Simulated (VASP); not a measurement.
# Magnetic order in a calculation of Er

Er, hexagonal, space group P6₃/mmc (No. 194). Collinear spins, LDA in VASP. Arrows show the moments; their direction in space is only a way to draw them. Thin lines mark a cell that repeats in the calculation.

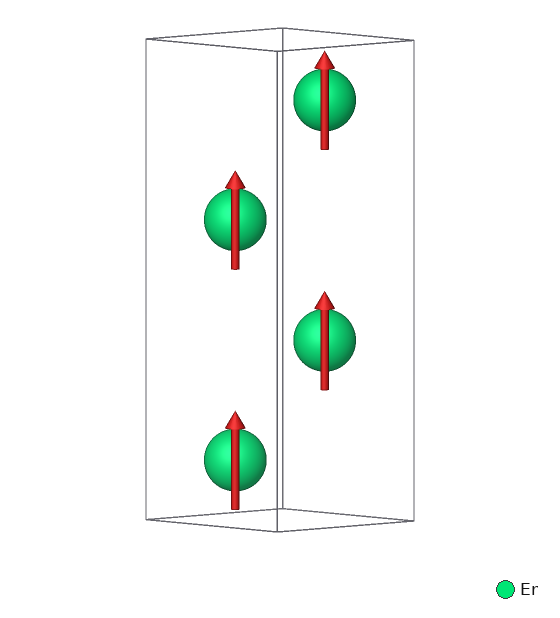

The Er atoms carry 2.31 μB each, as VASP attributes them to the atoms. All Er moments point the same way: the order is ferromagnetic. Whether this order is the lowest in energy takes runs of other orders to tell.

Run time: 7.1 min on 1 MPI rank of Intel Xeon 6975P-C (Granite Rapids), shared host (VASP, SCF, LDA, spin-polarised, Er, 4 atoms, k-mesh 6×6×2, cutoff 420 eV).
